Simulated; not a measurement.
**BHS₂ (singlet): one geometry, many settings**

What do other methods and options give for BHS₂ (singlet) at this geometry, and how long do they take?

Program: an electronic-structure code, Gaussian basis. Level of theory: the settings change from run to run. These are calculated values, not measurements.

12 further runs of the same task are left out: 4 that didn't finish, 8 set aside as unsound or not needed. Runs told in other sessions of the task aren't counted.

**1. The system**

The geometry is a PBE0/def2-TZVP stationary point (not a proven minimum).

4 atoms, charge 0, spin multiplicity 1.

Atoms are counted from 1 here; the program's logs count them from 0.

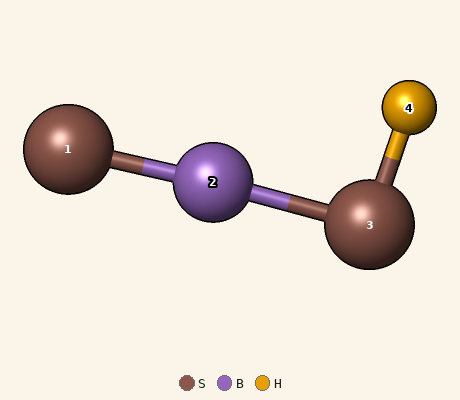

The geometry (sulfur brown, boron purple, hydrogen amber); atoms are numbered from 1 in the order of the file.

**2. CISD/STO-3G**

in.yaml reads:

```yaml
crystal:
  periodic: [false, false, false]
  atoms:
    - {symbol: S, position_ang: [0.000008, -0.290101, 2.120961]}
    - {symbol: B, position_ang: [-0.000023, -0.297523, 0.511912]}
    - {symbol: S, position_ang: [0.000008, -0.375495, -1.243912]}
    - {symbol: H, position_ang: [0.000007, 0.963119, -1.388961]}
basis:
  gaussian: {orbitals: STO-3G}
correlation: {active_space: {ras: {orbitals: [8, 0, 5], electrons: 16, max_holes: 2, max_particles: 2}, fixed_orbitals: true}}
output: {forces: true}
```

The run is started by

```bash
dft run in.yaml --threads 1 --pin off --events-out ev --progress --plain --max-ram 2393MiB
```

Log:

```text
Functional definition: HF
  name "HF"
  cite "Fock, Z. Phys. 61, 126 (1930) doi:10.1007/BF01340294"
  parent pbe
  exchange = exact_x
  correlation = 0
269 factors; integrals over basis functions are off by at most 3.5e-5 eV
mean field evaluation 1: about -22074.5282 eV, gradient 2.7e1 eV
mean field evaluation 2: about -22074.5512 eV, gradient 2.7e1 eV
mean field evaluation 4: about -22077.5649 eV, gradient 1.7e0 eV
mean field evaluation 8: about -22077.5847 eV, gradient 1.8e-2 eV
mean field -22077.58471422 eV, -811.3362735233 hartree, gradient 9.8e-7 eV, S^2 0.000000; 0 other end points of the search recorded, 0 dependent functions left out
reference -22077.58471422 eV, -811.3362735233 hartree; 19, 19 occupied and 5, 5 virtual orbitals, 269 factors
state -22081.15340654 eV, -811.4674205472 hartree
the calculation of the forces begins
Total energy: -22081.15340654 eV, -811.4674205472 hartree
Atom 0 at     0.000008    -0.290101     2.120961 Å, force    -0.000104    -0.003727    -2.480167 eV/Å
Atom 1 at    -0.000023    -0.297523     0.511912 Å, force     0.000152    -0.075487     2.640112 eV/Å
Atom 2 at     0.000008    -0.375495    -1.243912 Å, force    -0.000048    -0.344397    -0.010095 eV/Å
Atom 3 at     0.000007     0.963119    -1.388961 Å, force    -0.000001     0.423611    -0.149850 eV/Å
Dipole moment:    -0.000005     0.151806    -0.142962 e Å
```

It took 0.33 s on 1 thread of AMD EPYC 7B13, shared host.

From the report: 2,241 determinants.

**3. BCCD on RHF/cc-pVDZ**

Edit in.yaml of step 2 so:

```diff
@@ -8,4 +8,6 @@
 basis:
-  gaussian: {orbitals: STO-3G}
-correlation: {active_space: {ras: {orbitals: [8, 0, 5], electrons: 16, max_holes: 2, max_particles: 2}, fixed_orbitals: true}}
-output: {forces: true}
+  gaussian: {orbitals: cc-pVDZ}
+magnetization: {spin_polarized: false}
+correlation: {method: bccd, electrons: outside_noble_gas}
+accuracy: high
+scf: {lower_state_search: light}
```

Same command.

Log, shortened:

```text
Functional definition: HF
  name "HF"
  cite "Fock, Z. Phys. 61, 126 (1930) doi:10.1007/BF01340294"
  parent pbe
[...]
1157 factors; integrals over basis functions are off by at most 3.7e-9 eV
[...]
mean field -22323.75011021 eV, -820.3826849687 hartree, gradient 7.4e-8 eV, S^2 0.000000; 0 other end points of the search recorded, 0 dependent functions left out
11 core orbitals not correlated: weight in the atoms' cores, before any rotation towards them, 1.000 or more for the frozen orbitals, at most 0.000 for the correlated occupied ones
reference -22323.75011021 eV, -820.3826849687 hartree; 8, 8 occupied and 36, 36 virtual orbitals, 1157 factors
second order -9.17887610 eV of doubles, -0.00000000 eV of singles
cycle   1  -9.61761470 eV  change   -4.4e-1 eV  update   9.5e-2
[...]
cycle  21  -9.93978631 eV  change  -3.5e-10 eV  update  8.7e-10
Total energy: -22333.68989651 eV, -820.7479653780 hartree
```

It took 2.4 s on 1 thread of AMD EPYC 7B13, shared host.

From the report: correlation -9.9398 eV; largest double amplitude 0.07.

**4. HF/cc-pVDZ**

Edit in.yaml of step 3 so:

```diff
@@ -9,5 +9,5 @@
   gaussian: {orbitals: cc-pVDZ}
-magnetization: {spin_polarized: false}
-correlation: {method: bccd, electrons: outside_noble_gas}
-accuracy: high
+magnetization: {spin_polarized: true, initial_magnetization: 0}
+hamiltonian: {xc: hf}
 scf: {lower_state_search: light}
+output: {orbitals: {seedname: orbitals}}
```

Same command.

Log:

```text
Functional definition: HF
  name "HF"
  cite "Fock, Z. Phys. 61, 126 (1930) doi:10.1007/BF01340294"
  parent pbe
  exchange = exact_x
  correlation = 0
563 factors; integrals over basis functions are off by at most 1.2e-3 eV
mean field evaluation 1: about -22322.2885 eV, gradient 1.3e1 eV
mean field evaluation 2: about -22322.3372 eV, gradient 1.3e1 eV
mean field evaluation 4: about -22323.7111 eV, gradient 1.7e0 eV
mean field evaluation 8: about -22323.7497 eV, gradient 1.4e-1 eV
mean field -22323.75007566 eV, -820.3826836994 hartree, gradient 1.3e-5 eV, S^2 0.000000; 0 other end points of the search recorded, 0 dependent functions left out
reference -22323.75007566 eV, -820.3826836994 hartree; 19, 19 occupied and 36, 36 virtual orbitals, 563 factors
Total energy: -22323.75007566 eV, -820.3826836994 hartree
```

Run time: 0.48 s. Hardware: 1 thread of AMD EPYC 7B13, shared host.

From the report: ⟨S²⟩ of the determinant 0.000 (pure singlet: 0.00).

**5. BCCD(T) on RHF/def2-mTZVP**

in.yaml reads:

```yaml
crystal:
  periodic: [false, false, false]
  atoms:
    - {symbol: S, position_ang: [0.000008, -0.290101, 2.120961]}
    - {symbol: B, position_ang: [-0.000023, -0.297523, 0.511912]}
    - {symbol: S, position_ang: [0.000008, -0.375495, -1.243912]}
    - {symbol: H, position_ang: [0.000007, 0.963119, -1.388961]}
basis:
  gaussian: {orbitals: def2-mTZVP}
magnetization: {spin_polarized: false}
correlation: {method: bccd_t, electrons: outside_noble_gas}
scf: {lower_state_search: off}
```

The command is unchanged.

Log, shortened:

```text
Functional definition: HF
  name "HF"
  cite "Fock, Z. Phys. 61, 126 (1930) doi:10.1007/BF01340294"
  parent pbe
[...]
597 factors; integrals over basis functions are off by at most 1.3e-3 eV
[...]
mean field -22323.82441620 eV, -820.3854156637 hartree, gradient 2.5e-6 eV, S^2 0.000000; 0 other end points of the search recorded, 0 dependent functions left out
11 core orbitals not correlated: weight in the atoms' cores, before any rotation towards them, 1.000 or more for the frozen orbitals, at most 0.000 for the correlated occupied ones
reference -22323.82441620 eV, -820.3854156637 hartree; 8, 8 occupied and 47, 47 virtual orbitals, 597 factors
second order -9.12631495 eV of doubles, -0.00000000 eV of singles
cycle   1  -9.52889113 eV  change   -4.0e-1 eV  update   9.8e-2
[...]
cycle  10  -9.87357329 eV  change    7.9e-6 eV  update   1.3e-5
perturbative correction -0.47626073 eV, -0.0175022589 hartree
Total energy: -22334.17425022 eV, -820.7657650485 hartree
Checks for a lower state left out: stability, starts, cluster_reference, orbital_swaps, neighbouring_geometries, increment
```

Wall time 1.6 s (1 thread of AMD EPYC 7B13, shared host).

From the report: correlation -10.3498 eV; largest double amplitude 0.06.

**6. MP2 on RHF/STO-3G**

Edit in.yaml of step 5 so:

```diff
@@ -8,5 +8,4 @@
 basis:
-  gaussian: {orbitals: def2-mTZVP}
+  gaussian: {orbitals: STO-3G, fitting: {mean_field: def2-universal-jkfit}}
 magnetization: {spin_polarized: false}
-correlation: {method: bccd_t, electrons: outside_noble_gas}
-scf: {lower_state_search: off}
+correlation: {method: mp2, electrons: outside_noble_gas}
```

Launched as before.

Log:

```text
Functional definition: HF
  name "HF"
  cite "Fock, Z. Phys. 61, 126 (1930) doi:10.1007/BF01340294"
  parent pbe
  exchange = exact_x
  correlation = 0
349 factors; integrals over basis functions are off by at most 8.7e-3 eV
mean field evaluation 1: about -22074.5780 eV, gradient 2.7e1 eV
mean field evaluation 2: about -22075.6861 eV, gradient 2.5e1 eV
mean field evaluation 4: about -22077.5959 eV, gradient 4.7e-1 eV
mean field -22077.59819300 eV, -811.3367688594 hartree, gradient 2.0e-6 eV, S^2 0.000000; 0 other end points of the search recorded, 0 dependent functions left out
11 core orbitals not correlated: weight in the atoms' cores, before any rotation towards them, 1.000 or more for the frozen orbitals, at most 0.000 for the correlated occupied ones
reference -22077.59819300 eV, -811.3367688594 hartree; 8, 8 occupied and 5, 5 virtual orbitals, 349 factors
second order -3.43707743 eV of doubles, -0.00000000 eV of singles
Total energy: -22081.03527043 eV, -811.4630791252 hartree
```

Run time: 0.12 s. Hardware: 1 thread of AMD EPYC 7B13, shared host.

**7. CCSD(T)/cc-pVDZ**

Edit in.yaml of step 6 so:

```diff
@@ -8,4 +8,6 @@
 basis:
-  gaussian: {orbitals: STO-3G, fitting: {mean_field: def2-universal-jkfit}}
+  gaussian: {orbitals: cc-pVDZ}
 magnetization: {spin_polarized: false}
-correlation: {method: mp2, electrons: outside_noble_gas}
+hamiltonian: {xc: {name: B3LYP}}
+correlation: {method: ccsd_t, electrons: all, diis_vectors: 12}
+accuracy: high
```

The command is unchanged.

Log, shortened:

```text
Functional definition: B3LYP
  name "B3LYP"
  cite "Stephens, Devlin, Chabalowski & Frisch, J. Phys. Chem. 98, 11623 (1994) doi:10.1021/j100096a001"
  cite "Becke, Phys. Rev. A 38, 3098 (1988) doi:10.1103/PhysRevA.38.3098"
  cite "Lee, Yang & Parr, Phys. Rev. B 37, 785 (1988) doi:10.1103/PhysRevB.37.785"
  cite "Vosko, Wilk & Nusair, Can. J. Phys. 58, 1200 (1980) doi:10.1139/p80-159"
[...]
1157 factors; integrals over basis functions are off by at most 3.7e-9 eV
[...]
mean field -22365.59979222 eV, -821.9206324159 hartree, gradient 1.1e-8 eV, S^2 0.000000; 0 other end points of the search recorded, 0 dependent functions left out
reference -22323.31056306 eV, -820.3665319092 hartree; 19, 19 occupied and 36, 36 virtual orbitals, 1157 factors
second order -10.07810009 eV of doubles, -0.37946910 eV of singles
cycle   1  -10.40626278 eV  change    3.5e-2 eV  update   1.0e-1
[...]
cycle  20  -10.77153536 eV  change    3.2e-9 eV  update   4.7e-9
perturbative correction -0.46476889 eV, -0.0170799417 hartree
Total energy: -22334.54686731 eV, -820.7794584741 hartree
```

Wall time 9.5 s (1 thread of AMD EPYC 7B13, shared host).

From the report: correlation -11.2363 eV; T1 0.007; largest double amplitude 0.07. The orbitals are Kohn-Sham ones, so correlation energy and T1 don't compare with those on Hartree-Fock orbitals.

**8. HF/STO-3G**

Edit in.yaml of step 7 so:

```diff
@@ -8,6 +8,5 @@
 basis:
-  gaussian: {orbitals: cc-pVDZ}
-magnetization: {spin_polarized: false}
-hamiltonian: {xc: {name: B3LYP}}
-correlation: {method: ccsd_t, electrons: all, diis_vectors: 12}
-accuracy: high
+  gaussian: {orbitals: STO-3G}
+magnetization: {spin_polarized: true, initial_magnetization: 0}
+hamiltonian: {xc: hf}
+output: {orbitals: {seedname: orbitals}}
```

Same command.

Log:

```text
Functional definition: HF
  name "HF"
  cite "Fock, Z. Phys. 61, 126 (1930) doi:10.1007/BF01340294"
  parent pbe
  exchange = exact_x
  correlation = 0
269 factors; integrals over basis functions are off by at most 3.5e-5 eV
mean field evaluation 1: about -22074.5282 eV, gradient 1.9e1 eV
mean field evaluation 2: about -22074.5512 eV, gradient 1.9e1 eV
mean field evaluation 4: about -22077.5649 eV, gradient 1.2e0 eV
mean field evaluation 8: about -22077.5847 eV, gradient 1.3e-2 eV
mean field evaluation 16: about -22077.5069 eV, gradient 7.3e-1 eV
mean field evaluation 32: about -22075.6490 eV, gradient 1.8e1 eV
mean field -22077.58471422 eV, -811.3362735233 hartree, gradient 1.3e-5 eV, S^2 0.000000; 0 other end points of the search recorded, 0 dependent functions left out
reference -22077.58471422 eV, -811.3362735233 hartree; 19, 19 occupied and 5, 5 virtual orbitals, 269 factors
Total energy: -22077.58471422 eV, -811.3362735233 hartree
```

Wall time 0.18 s (1 thread of AMD EPYC 7B13, shared host).

From the report: ⟨S²⟩ of the determinant 0.000 (pure singlet: 0.00).

**9. CCSD(T) on RHF/def2-SVP**

Edit in.yaml of step 8 so:

```diff
@@ -8,5 +8,6 @@
 basis:
-  gaussian: {orbitals: STO-3G}
-magnetization: {spin_polarized: true, initial_magnetization: 0}
-hamiltonian: {xc: hf}
-output: {orbitals: {seedname: orbitals}}
+  gaussian: {orbitals: def2-SVP, point_charges: [{charge: -0.50, position_ang: [3.777, 0.376, -0.165]}]}
+magnetization: {spin_polarized: false}
+correlation: {method: ccsd_t, electrons: valence}
+scf: {lower_state_search: off}
+output: {forces: true}
```

Same command.

Log, shortened:

```text
Functional definition: HF
  name "HF"
  cite "Fock, Z. Phys. 61, 126 (1930) doi:10.1007/BF01340294"
  parent pbe
[...]
516 factors; integrals over basis functions are off by at most 1.3e-3 eV
[...]
mean field -22316.30799392 eV, -820.1091922395 hartree, gradient 7.9e-7 eV, S^2 0.000000; 0 other end points of the search recorded, 0 dependent functions left out
11 core orbitals not correlated: weight in the atoms' cores, before any rotation towards them, 1.000 or more for the frozen orbitals, at most 0.000 for the correlated occupied ones
reference -22316.30799392 eV, -820.1091922395 hartree; 8, 8 occupied and 36, 36 virtual orbitals, 516 factors
second order -9.08687797 eV of doubles, -0.00000000 eV of singles
cycle   1  -9.53928493 eV  change   -4.5e-1 eV  update   9.5e-2
[...]
cycle  11  -9.89653101 eV  change   -3.4e-6 eV  update   3.1e-6
perturbative correction -0.41004491 eV, -0.0150688725 hartree
[...]
Total energy: -22326.61456983 eV, -820.4879519184 hartree
Atom 0 at     0.000008    -0.290101     2.120961 Å, force    -0.071337    -0.004013     0.764791 eV/Å
Atom 1 at    -0.000023    -0.297523     0.511912 Å, force     0.101277     0.014455    -0.247354 eV/Å
Atom 2 at     0.000008    -0.375495    -1.243912 Å, force    -0.076318    -0.059179    -0.494110 eV/Å
Atom 3 at     0.000007     0.963119    -1.388961 Å, force     0.076119     0.027199     0.004566 eV/Å
Dipole moment:     0.096516     0.214957    -0.397402 e Å
Checks for a lower state left out: starts, cluster_reference, orbital_swaps, neighbouring_geometries, increment
```

Wall time 1.9 s (1 thread of AMD EPYC 7B13, shared host).

From the report: correlation -10.3066 eV; T1 0.018; largest double amplitude 0.07.

**10. CCSDTQ on RHF/STO-3G**

Edit in.yaml of step 9 so:

```diff
@@ -8,6 +8,5 @@
 basis:
-  gaussian: {orbitals: def2-SVP, point_charges: [{charge: -0.50, position_ang: [3.777, 0.376, -0.165]}]}
+  gaussian: {orbitals: STO-3G, fitting: {mean_field: def2-universal-jkfit}}
 magnetization: {spin_polarized: false}
-correlation: {method: ccsd_t, electrons: valence}
-scf: {lower_state_search: off}
+correlation: {method: ccsdtq, electrons: valence}
 output: {forces: true}
```

The command is unchanged.

Log, shortened:

```text
Functional definition: HF
  name "HF"
  cite "Fock, Z. Phys. 61, 126 (1930) doi:10.1007/BF01340294"
  parent pbe
[...]
349 factors; integrals over basis functions are off by at most 8.7e-3 eV
[...]
mean field -22077.59819304 eV, -811.3367688605 hartree, gradient 2.0e-6 eV, S^2 0.000000; 0 other end points of the search recorded, 0 dependent functions left out
11 core orbitals not correlated: weight in the atoms' cores, before any rotation towards them, 1.000 or more for the frozen orbitals, at most 0.000 for the correlated occupied ones
reference -22077.59819304 eV, -811.3367688605 hartree; 8, 8 occupied and 5, 5 virtual orbitals, 349 factors
second order -3.43707742 eV of doubles, -0.00000000 eV of singles
cycle   1  -3.43225305 eV  change    4.8e-3 eV  update   1.4e-1
[...]
cycle  15  -4.01614444 eV  change    1.4e-6 eV  update   4.6e-7
[...]
Total energy: -22081.61433748 eV, -811.4843594466 hartree
Atom 0 at     0.000008    -0.290101     2.120961 Å, force    -0.000086    -0.006307    -1.706020 eV/Å
Atom 1 at    -0.000023    -0.297523     0.511912 Å, force     0.000130    -0.050366     2.027939 eV/Å
Atom 2 at     0.000008    -0.375495    -1.243912 Å, force    -0.000042    -0.599084    -0.159652 eV/Å
Atom 3 at     0.000007     0.963119    -1.388961 Å, force    -0.000001     0.655757    -0.162267 eV/Å
Dipole moment:    -0.000004     0.147884    -0.122895 e Å
```

It took 12 s on 1 thread of AMD EPYC 7B13, shared host.

From the report: correlation -4.0161 eV; T1 0.018; largest double amplitude 0.13.

**11. The runs in one table**

Where basis and cores are those of an earlier RCCSDT(Q)/cc-pVDZ run (-22334.1857 eV), and the records show the same count of frozen orbitals and kind of state, the miss against it is given; a blank cell means that this couldn't be shown.

| level | correlated | functions | energy (eV) | from RCCSDT(Q) (meV) | time |
| --- | --- | --- | --- | --- | --- |
| CISD/STO-3G | outside noble gas | 24 | -22081.1534 |  | 0.33 s |
| BCCD on RHF/cc-pVDZ | outside noble gas | 55 | -22333.6899 | 495.8 | 2.4 s |
| HF/cc-pVDZ |  | 55 | -22323.7501 | 10435.6 | 0.48 s |
| BCCD(T) on RHF/def2-mTZVP | outside noble gas | 66 | -22334.1743 |  | 1.6 s |
| MP2 on RHF/STO-3G | outside noble gas | 24 | -22081.0353 |  | 0.12 s |
| CCSD(T)/cc-pVDZ (on B3LYP orbitals) | all | 55 | -22334.5469 |  | 9.5 s |
| HF/STO-3G |  | 24 | -22077.5847 |  | 0.18 s |
| CCSD(T) on RHF/def2-SVP (beside a point charge) | valence | 55 | -22326.6146 |  | 1.9 s |
| CCSDTQ on RHF/STO-3G | valence | 24 | -22081.6143 |  | 12 s |

**12. Summary of results**

| quantity | value |
| --- | --- |
| runs | 9 |
| quickest | MP2 on RHF/STO-3G, 0.12 s |
| slowest | CCSDTQ on RHF/STO-3G, 12 s |

**Reading.** Total energies in different bases, with other cores or another treatment of relativity can't be set against each other. CCSDTQ on RHF/STO-3G took 96 times as long as MP2 on RHF/STO-3G; the jobs differ in more than the method. Hartree-Fock, CASSCF and CASCI lack dynamic correlation by design.
